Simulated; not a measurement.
# Computing U for Pa in PaAs2

Aim: a Hubbard U for Pa in PaAs2 from linear response, and how it converges.

Calculated with an electronic-structure code; functionals named at each step; plane waves, U on orthogonalised atomic orbitals unless named otherwise, collinear spin, no spin–orbit coupling.

### 1. Set-up

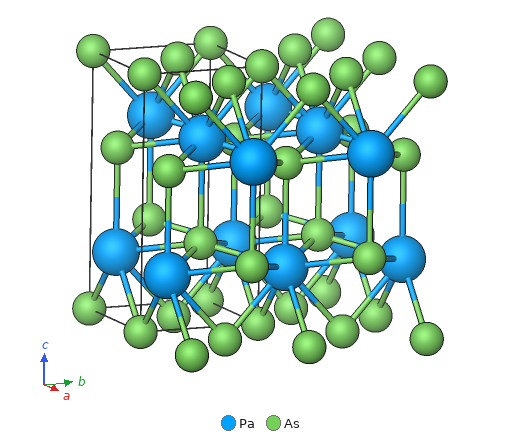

Start, viewed slightly off an axis; protactinium blue, arsenic green. 2×2×1 cells are drawn. Some periodic images of atoms are drawn too.

For 5f shells spin–orbit coupling is as large as these effects and is left out here, so moments and couplings are those of a spin-only model.

### 2. Choosing the state

The response depends on the magnetic state, so a state is chosen first, with a typed U.

2 starts were run under PBE with U = 4.08 eV on Pa f, ortho-atomic projectors; the lowest per atom is taken, and its run is shown. Energies are taken at zero occupation width. All starts end non-magnetic.

Contents of input.yaml:

```yaml
crystal:
  lattice:
    - [3.968, 0.0, 0.0]
    - [0.0, 3.968, 0.0]
    - [0.0, 0.0, 8.127]
  atoms:
    - { symbol: Pa, position: [0.0, 0.5, 0.735], spin: 1.0 }
    - { symbol: Pa, position: [0.5, 0.0, 0.265], spin: 1.0 }
    - { symbol: As, position: [0.0, 0.5, 0.33] }
    - { symbol: As, position: [0.5, 0.0, 0.67] }
    - { symbol: As, position: [0.0, 0.0, 0.0] }
    - { symbol: As, position: [0.5, 0.5, 0.0] }
magnetization:
  spin_polarized: true
kpoints:
  mp_grid: { grid: [8, 8, 4] }
hamiltonian:
  xc: pbe
  hubbard:
    sites: [{ species: Pa, l: f, u_eff: 4.08 }]
    projectors: ortho-atomic
scf:
  occupations: { method: fermi_dirac, width: 0.1 }
output:
  eigenvalues: true
```

Launch:

```console
$ dft run input.yaml --threads 4 --pin off --max-ram 10240MiB --backend cpu --events-out ev --progress --plain --runs-dir out
```

Numbers of over 12 decimals in the logs are rounded to 6 here.

The log of the run:

```text
band count auto-derived: 61, from the close of a first SCF at 53 (N_el = 86.0; filled up to band 43; 53 by the electrons, moments and atoms)
Engine: dft, aarch64-unknown-linux-gnu
Pseudopotentials: kind: paw
Pseudopotential: Pa, paw, valence charge 13, recommended cutoff 420 eV (normal), Pa.paw
Pseudopotential: As, paw, valence charge 15, recommended cutoff 420 eV (normal), As.paw
Functional definition: PBE
  parameter kappa = 0.804
  parameter beta = 0.066725
  exchange = pbe_x(kappa = kappa, mu = beta*pi^2/3)
  correlation = pbe_c(beta = beta)
Crystal: 6 atoms, lattice volume = 127.960 Å³
Basis set: ecut = 420 eV, 2499 PW (Γ)
Bands: 53, of which v1, the nominal top of the filled ones, is band 43 counted from 1 (42 counted from 0)
Symmetry: 16 space group operations
Space group: P4/nmm (ITA 129), of the structure as read, at distance tolerance 5.0e-5 Å
Magnetic group: BNS 129.411 (UNI 1071), of the structure as read, at distance tolerance 5.0e-5 Å
k-points: 45 of 256
Non-local potential: Pa, projectors of the file, l = 0: 3, l = 1: 2, l = 2: 2, l = 3: 3
Non-local potential: As, projectors of the file, l = 0: 2, l = 1: 2, l = 2: 3, l = 3: 1
PAW form: soft (Blöchl's): semilocal exchange-correlation on the pseudo side does not see the compensation charge
PAW one-centre angular grid: Pa, 590 points (default); XC on 64 Gauss nodes
PAW one-centre angular grid: As, 590 points (default); XC on 64 Gauss nodes
Initial density: superposition of atomic densities (chi_scale 0.1, normalization cell, long waves kept (reshape's long-wave potential 0.08 eV rms))
Starting moments: Σ|m| = 2 μB on 2 of 6 sites
[...]
Spin contamination: 0.0000 ħ² per cell (⟨S²⟩ above its minimum at these occupations)
Per-site moments (μB) at R_I (Å): [(1.4731035908315592e-5, 1.177727), (1.4731035908248141e-5, 1.177727), (-2.1691785975696768e-6, 1.177727), (-2.1691785977457508e-6, 1.177727), (-3.7354693871523294e-7, 1.157392), (-3.7354693866652484e-7, 1.157392)]
Free energy (F): -46720.086603 eV
Harris-Foulkes:  -46720.086603 eV  (|F-HF|=4.29e-10)
Internal energy: -46719.968416 eV  (E = F + TS)
E sigma→0 (E₀):  -46720.027509 eV
Entropy (-TS):   -0.118187 eV (-19.698 meV/atom)
Fermi energy:    15.575030 eV
--- Per-component energies (eV) ---
  E_band       = -645.391363
  E_kinetic    = 918.708012
  E_local      = -7449.015874  (includes V_loc(G=0)·N_el)
  E_nonlocal   = -2322.949930
  E_hartree    = 4075.374295
  E_xc         = -798.353112
  E_vxc        = -687.988864  (∫ρ·V_xc dr)
  E_hubbard    = 4.563669  (on-site DFT+U / exact-exchange correction)
  E_vhub       = 4.025654  (the Hubbard potential's part of the band-sum identity)
  E_paw        = -32249.225243  (= ΣΔE_a)
  E_vpaw       = 741.080830  (= ΣTr[D̂ρ^β])
  E_aug_tail   = 0.000033  (compensation charges beyond the density's cutoff)
  E_ewald      = -8899.070264
  E_smearing   = -0.118187  (= −TS)
  E_closure    = 0.000000  (closes the sum)
  Σ components = -46720.086603   (vs F -46720.086603, Δ=0.00e0)
--- Band table (eV; the first three rows and the last of 90) ---
  k-point 0 ↑: bands = [... 39 lower, 14.0700, 14.0700, 14.3290, 15.4981, 15.8459, 16.3573, 16.3573, 16.4135, ... 14 higher]
  k-point 1 ↑: bands = [... 39 lower, 14.1563, 14.1563, 14.5311, 15.1538, 15.6998, 16.3019, 16.3019, 16.4338, ... 14 higher]
  k-point 2 ↑: bands = [... 39 lower, 14.2207, 14.2207, 14.3132, 14.8043, 15.4781, 16.2502, 16.2502, 16.4468, ... 14 higher]
  k-point 44 ↓: bands = [... 39 lower, 14.0719, 14.2054, 14.2054, 16.0916, 16.0916, 16.4768, 16.4768, 16.4881, ... 14 higher]
Occupation matrices written to <dir>
[key lines of the parts left out:]
SCF converged after 31 iterations (24 of them on 53 bands)
Magnetization: 0.0000 μB (43.0000 up, 43.0000 down)
```

The job ended after 41 s (4 threads of Arm Neoverse V2, shared host; peak memory 0.96 GiB).

```
         start  atoms   final state  energy (meV an atom)
   parallel ++      6  non-magnetic                   0.0
compensated +−      6  non-magnetic                   0.0
```

No atom keeps a moment above 0.05 μB.

Spin density of the compensated +− start:

### 3. PBE

A run without U, to see what the plain functional makes of this start.

input.yaml, the sections that differ from step 2:

```yaml
crystal:
  lattice:
    - [3.968, 0.0, 0.0]
    - [0.0, 3.968, 0.0]
    - [0.0, 0.0, 8.127]
  atoms:
    - { symbol: Pa, position: [0.0, 0.5, 0.735] }
    - { symbol: Pa, position: [0.5, 0.0, 0.265] }
    - { symbol: As, position: [0.0, 0.5, 0.33] }
    - { symbol: As, position: [0.5, 0.0, 0.67] }
    - { symbol: As, position: [0.0, 0.0, 0.0] }
    - { symbol: As, position: [0.5, 0.5, 0.0] }
hamiltonian:
  xc: pbe
magnetization:
  spin_polarized: false
# kpoints, scf, output: as in step 2
```

The log of the run:

```text
band count auto-derived: 61 (N_el = 86.0; filled up to band 43; 52 by the electrons, moments and atoms)
[...]
Crystal: 6 atoms, lattice volume = 127.960 Å³
Basis set: ecut = 420 eV, 2499 PW (Γ)
Bands: 61, of which v1, the nominal top of the filled ones, is band 43 counted from 1 (42 counted from 0)
Symmetry: 16 space group operations
[...]
k-points: 45 of 256
[...]
SCF iter   1: F=—  HF=-46725.288270 eV  |F-HF|=—  |Δ(HF+E_count)|=         —  Δρ=8.28e-3  dr2=2.22e-2  ethr=1.77e-3  ⟨swp⟩=5.3  Hψ=10091  notcnv=0  defer=3
[...]
SCF iter   8: F=-46725.313002 eV  HF=-46725.313002 eV  |F-HF|=4.15e-8  |Δ(HF+E_count)|=   1.32e-7  Δρ=3.58e-6  dr2=5.52e-8  ethr=1.16e-10  ⟨swp⟩=4.0  Hψ=6598  notcnv=0
SCF 1 converged in 8 iterations: F = -46725.313002 eV  dr2 = 5.52e-8
[...]
SCF converged after 8 iterations
Free energy (F): -46725.313002 eV
[...]
Internal energy: -46725.169288 eV  (E = F + TS)
E sigma→0 (E₀):  -46725.241145 eV
Entropy (-TS):   -0.143714 eV (-23.952 meV/atom)
Fermi energy:    15.146295 eV
[...]
--- Band table (eV; the first three rows and the last of 45) ---
  k-point 0: bands = [... 39 lower, 13.7531, 13.7531, 14.3354, 15.2461, 15.4482, 15.7895, 15.9171, 15.9171, ... 14 higher]
  k-point 1: bands = [... 39 lower, 13.8347, 13.8347, 14.5232, 14.8498, 15.3127, 15.8309, 15.8534, 15.8534, ... 14 higher]
  k-point 2: bands = [... 39 lower, 13.8951, 13.8951, 13.9478, 14.8742, 15.0111, 15.8204, 15.8204, 15.9136, ... 14 higher]
  k-point 44: bands = [... 39 lower, 13.9753, 14.0013, 14.0013, 15.5537, 15.5537, 15.8815, 15.8815, 15.9598, ... 14 higher]
```

Wall time 4.7 s (4 threads); peak memory 0.64 GiB; 18 s of CPU time.

Numbers from this step:

| Property | Result |
| --- | --- |
| magnetization | 0 μB |
| final state | non-magnetic |

Spin is switched off in this run, so a non-magnetic state is imposed, not found.

### 4. PBE, one cell

The cheapest recipe shifts the site in the one cell.

input.yaml: that of step 3 with these lines changed.

```diff
@@ -13,5 +13,8 @@
 kpoints:
-  mp_grid: { grid: [8, 8, 4] }
+  mp_grid: { grid: [7, 7, 4] }
 hamiltonian:
   xc: pbe
+  hubbard:
+    sites: [{ species: Pa, l: f, u_eff: linear-response }]
+    projectors: ortho-atomic
 scf:
```

The log of the run:

```text
[...]
davidson cushion auto → on  (block headroom 9 < Hubbard manifold empty extent 13; pin scf.eigensolver.cushion to override)
LR-U cycle 1: input U_eff = [0.000, 0.000] eV
Crystal: 6 atoms, lattice volume = 127.960 Å³
Basis set: ecut = 420 eV, 2499 PW (Γ)
Bands: 52, of which v1, the nominal top of the filled ones, is band 43 counted from 1 (42 counted from 0)
Symmetry: 16 space group operations
[...]
k-points: 30 of 196
[...]
SCF iter  17: F=-46725.316198 eV  HF=-46725.316198 eV  |F-HF|=0.00e0  |Δ(HF+E_count)|=    0.00e0  Δρ=2.86e-8  dr2=1.58e-12  ethr=1.00e-12  ⟨swp⟩=2.0  Hψ=3400  notcnv=0
SCF 1 converged in 17 iterations: F = -46725.316198 eV  dr2 = 1.58e-12
[...]
Symmetry: 8 space group operations
k-points: 30 of 196 (time reversal used)
[...]
SCF 2 converged in 11 iterations: F = -46725.295686 eV  dr2 = 2.69e-12
[...]
LR-U cycle 1: largest |computed − input| of the U and V asked for = 3.2340 eV
LR-U result after 1 cycle(s), on one cell, whose images are shifted too, at d_alpha = 0.0125 eV:
  orbit [0, 1]: n₀ = 1.6425, χ₀ = -1.2060 eV⁻¹, χ = -0.2449 eV⁻¹, U = 3.234 eV (written back: yes)
Signs of the perturbation — each orbit's converged response is one sign's alone; on orbit [0, 1], the minus sign is not solved: the plus sign's trace and free energy read its response alike
[...]
SCF 3 converged in 10 iterations: F = -46721.071730 eV  dr2 = 7.93e-8
SCF converged after 10 iterations
Free energy (F): -46721.071730 eV
[...]
Internal energy: -46720.964283 eV  (E = F + TS)
E sigma→0 (E₀):  -46721.018006 eV
Entropy (-TS):   -0.107447 eV (-17.908 meV/atom)
Fermi energy:    15.483111 eV
[...]
--- Band table (eV; the first three rows and the last of 30) ---
  k-point 0: bands = [... 39 lower, 13.9970, 13.9970, 14.3325, 15.4484, 15.7519, 16.2591, 16.2591, 16.2934, ... 5 higher]
  k-point 1: bands = [... 39 lower, 14.0819, 14.0819, 14.5341, 15.0903, 15.6059, 16.2302, 16.2302, 16.2940, ... 5 higher]
  k-point 2: bands = [... 39 lower, 14.1452, 14.1452, 14.2346, 14.8205, 15.3710, 16.1971, 16.1971, 16.3341, ... 5 higher]
  k-point 29: bands = [... 39 lower, 13.9860, 14.2055, 14.2250, 15.9560, 15.9889, 16.2578, 16.3554, 16.3643, ... 5 higher]
Occupation matrices written to <dir>
```

Run time: 21 s. Hardware: 4 threads; peak memory 0.84 GiB.

The response of each shell:

```
           site  electrons  χ₀ (1/eV)  χ (1/eV)  U (eV)
Pa1 and 1 alike      1.643     -1.206   -0.2449    3.23
```

For Pa1 the on-site elements alone give 1/χ₀ − 1/χ = 3.25 eV, the inverses of the full matrices 3.08 eV, and the program reports 3.23 eV, after an interpolation towards a dense mesh that it makes on unshifted meshes and on single cells of several shells. The state, moments and gap printed next belong to the closing SCF at this U.

Numbers from this step:

```
magnetization : 0 μB
final state   : non-magnetic
```

U on Pa is 3.23 eV. All images of the site are shifted together here, so the value is not converged.

Spin is switched off in this run, so a non-magnetic state is imposed, not found.

### 5. PBE, q-mesh 2×2×1

A mesh of wavevectors stands for a supercell in which the shifted site is farther from its images.

input.yaml: that of step 4 with these lines changed.

```diff
@@ -13,3 +13,3 @@
 kpoints:
-  mp_grid: { grid: [7, 7, 4] }
+  mp_grid: { grid: [8, 8, 4] }
 hamiltonian:
@@ -19,2 +19,3 @@
     projectors: ortho-atomic
+    lr: { qmesh: [2, 2, 1] }
 scf:
```

The log of the run:

```text
[...]
LR-U cycle 1: input U_eff = [0.000, 0.000] eV
Crystal: 6 atoms, lattice volume = 127.960 Å³
Basis set: ecut = 420 eV, 2499 PW (Γ)
Bands: 52, of which v1, the nominal top of the filled ones, is band 43 counted from 1 (42 counted from 0)
Symmetry: 16 space group operations
[...]
k-points: 45 of 256
[...]
SCF iter  16: F=-46725.313001 eV  HF=-46725.313001 eV  |F-HF|=1.46e-11  |Δ(HF+E_count)|=  7.28e-12  Δρ=4.53e-8  dr2=8.13e-12  ethr=1.00e-12  ⟨swp⟩=2.0  Hψ=5108  notcnv=0
SCF 1 converged in 16 iterations: F = -46725.313001 eV  dr2 = 8.13e-12
[...]
LR-U reference ψ shed before the perturbed-orbit SCFs — 0.09 GiB of wavefunction and exchange-operator storage released
NSCF: frozen V_eff on 45 k-points
[...]
DFPT response loops at q = (0, -0.5, 0) (fractional): preconditioner auto → Kerker (q_TF=auto, 2.553 Å⁻¹) (partly filled bands, converged f_vac=0.000); β = 1.00, the filter's whole step (`scf.mixing.beta` (0.50) is not read by the response loops under this deck's `scf.mixing.preconditioner`; to damp them name `kerker` or `kerker_dos`, under which they read `scf.mixing.beta`, and type it under 1.00, their step now; both keys bind the ground state too); Broyden in place of MSR1
[...]
LR-U cycle 1: largest |computed − input| of the U and V asked for = 3.1444 eV
LR-U result after 1 cycle(s), on the 2×2×1 q mesh at shift [0, 0, 0]:
[...]
q = [0.0000, 0.0000, 0.0000], weight 0.2500: sites [0] shifted on 45 pairs of k-points with 65 bands, 8 passes, the loops' stops and last bands leave some 1.5e-4 eV⁻¹ in χ
[...]
SCF 2 converged in 11 iterations: F = -46721.169402 eV  dr2 = 5.52e-8
SCF converged after 11 iterations
Free energy (F): -46721.169402 eV
[...]
Internal energy: -46721.047080 eV  (E = F + TS)
E sigma→0 (E₀):  -46721.108241 eV
Entropy (-TS):   -0.122322 eV (-20.387 meV/atom)
Fermi energy:    15.477361 eV
[...]
--- Band table (eV; the first three rows and the last of 45) ---
  k-point 0: bands = [... 39 lower, 13.9949, 13.9949, 14.3343, 15.4409, 15.7390, 16.2621, 16.2621, 16.2829, ... 5 higher]
  k-point 1: bands = [... 39 lower, 14.0800, 14.0800, 14.5357, 15.0837, 15.5931, 16.2335, 16.2335, 16.2834, ... 5 higher]
  k-point 2: bands = [... 39 lower, 14.1435, 14.1435, 14.2284, 14.8242, 15.3560, 16.2010, 16.2010, 16.3305, ... 5 higher]
  k-point 44: bands = [... 39 lower, 14.0603, 14.1550, 14.1550, 15.9697, 15.9697, 16.3572, 16.3572, 16.3598, ... 5 higher]
Occupation matrices written to <dir>
```

The job ended after 1.9 min (4 threads; peak memory 1.6 GiB).

Site by site:

```
           site  electrons  χ₀ (1/eV)  χ (1/eV)  U (eV)
Pa1 and 1 alike      1.644     -1.537   -0.2622    3.14
```

For Pa1 the on-site elements alone give 1/χ₀ − 1/χ = 3.16 eV, the inverses of the full matrices 3.11 eV, and the program reports 3.14 eV, after an interpolation towards a dense mesh that it makes on unshifted meshes and on single cells of several shells. The state, moments and gap printed next belong to the closing SCF at this U.

Numbers from this step:

```yaml
magnetization: 0 μB
final_state: non-magnetic
```

U on Pa is 3.14 eV here against 3.23 eV (-3 %) in the run that differs in the way the response is sampled and in its k-mesh (PBE, one cell), at 5.4 times its CPU time.

Spin is switched off in this run, so a non-magnetic state is imposed, not found.

### 6. PBE, one cell

This input is changed on purpose, to see how the response run answers a poor choice.

input.yaml: that of step 5 with these lines changed.

```diff
@@ -13,3 +13,3 @@
 kpoints:
-  mp_grid: { grid: [8, 8, 4] }
+  mp_grid: { grid: [10, 10, 5] }
 hamiltonian:
@@ -19,5 +19,6 @@
     projectors: ortho-atomic
-    lr: { qmesh: [2, 2, 1] }
+    lr: { max_cycles: 5 }
 scf:
   occupations: { method: fermi_dirac, width: 0.1 }
+  max_iter: 100
 output:
```

The log of the run:

```text
Error: inconsistent input (hamiltonian.hubbard.lr, hamiltonian.hubbard.sites[].u_eff, hamiltonian.hubbard.v[].v): tol/max_cycles/mixing control the self-consistent fixed-point loop, which the one-shot `linear-response` keyword does not run (on `qmesh` it reads tol unless dr2_threshold is set) — spell `self-consistent` on the computed `u_eff:` / `v:` or unset them
```

Run time: 0.05 s. Hardware: 4 threads; peak memory 0.079 GiB.

The input was rejected at the start.

The program's message: “Error: inconsistent input (hamiltonian.hubbard.lr, hamiltonian.hubbard.sites[].u_eff, hamiltonian.hubbard.v[].v): tol/max_cycles/mixing control the self-consistent fixed-point loop, which the one-shot …”

The fault put into the input: cycles asked of a one-shot U.

### 7. PBE, shifted q-mesh 2×2×1

A mesh of wavevectors stands for a supercell in which the shifted site is farther from its images; shifted off q = 0, it leaves out the wavevector at which all images move together.

input.yaml: that of step 6 with these lines changed.

```diff
@@ -13,3 +13,3 @@
 kpoints:
-  mp_grid: { grid: [10, 10, 5] }
+  mp_grid: { grid: [8, 8, 4] }
 hamiltonian:
@@ -19,6 +19,5 @@
     projectors: ortho-atomic
-    lr: { max_cycles: 5 }
+    lr: { qmesh: [2, 2, 1], qmesh_shift: [0.5, 0.5, 0.5] }
 scf:
   occupations: { method: fermi_dirac, width: 0.1 }
-  max_iter: 100
 output:
```

The log of the run:

```text
[...]
LR-U cycle 1: input U_eff = [0.000, 0.000] eV
Crystal: 6 atoms, lattice volume = 127.960 Å³
Basis set: ecut = 420 eV, 2499 PW (Γ)
Bands: 52, of which v1, the nominal top of the filled ones, is band 43 counted from 1 (42 counted from 0)
Symmetry: 16 space group operations
[...]
k-points: 45 of 256
[...]
k-point 0: bands = [... 39 lower, 13.9984, 13.9984, 14.3341, 15.4436, 15.7436, 16.2664, 16.2664, 16.2905, ... 5 higher]
  k-point 1: bands = [... 39 lower, 14.0835, 14.0835, 14.5355, 15.0870, 15.5977, 16.2373, 16.2373, 16.2904, ... 5 higher]
  k-point 2: bands = [... 39 lower, 14.1470, 14.1470, 14.2324, 14.8234, 15.3613, 16.2040, 16.2040, 16.3350, ... 5 higher]
  k-point 44: bands = [... 39 lower, 14.0609, 14.1573, 14.1573, 15.9752, 15.9752, 16.3635, 16.3635, 16.3649, ... 5 higher]
Occupation matrices written to <dir>
[key lines of the parts left out:]
SCF converged after 11 iterations
Free energy (F): -46721.118111 eV
Fermi energy:    15.481862 eV
```

Run time: 83 s. Hardware: 4 threads; peak memory 2 GiB.

Bare and screened response, and U:

```
           site  electrons  χ₀ (1/eV)  χ (1/eV)  U (eV)
Pa1 and 1 alike      1.644     -1.643   -0.2635    3.19
```

For Pa1 the on-site elements alone give 1/χ₀ − 1/χ = 3.19 eV, the inverses of the full matrices 3.19 eV, and the program reports 3.19 eV. The state, moments and gap printed next belong to the closing SCF at this U.

Numbers from this step:

- magnetization: 0 μB
- final state: non-magnetic

U on Pa is 3.19 eV here against 3.14 eV (+1 %) in the run that differs in the way the response is sampled alone (PBE, q-mesh 2×2×1), at 0.75 times its CPU time. Only one of the two values carries the program's interpolation, which is part of the difference.

Spin is switched off in this run, so a non-magnetic state is imposed, not found.

[end of part 1 of 2]

[Logs and program files are shortened in this print: banners, set-up blocks, solver, clock and traceback lines can be left out without a mark of their own.]

[Logs are printed without paths, hosts, clocks, repeated set-up lines and the standing remarks that a program may print on its own settings, such as how far it seeks lower states.]

[Hosts, paths, dates, database ids (printed as entryN), source tags and the programs' standing remarks are cut or masked in the printed files.]

[Where a cell is said to come from a database of computed structures, the database is the Materials Project.]
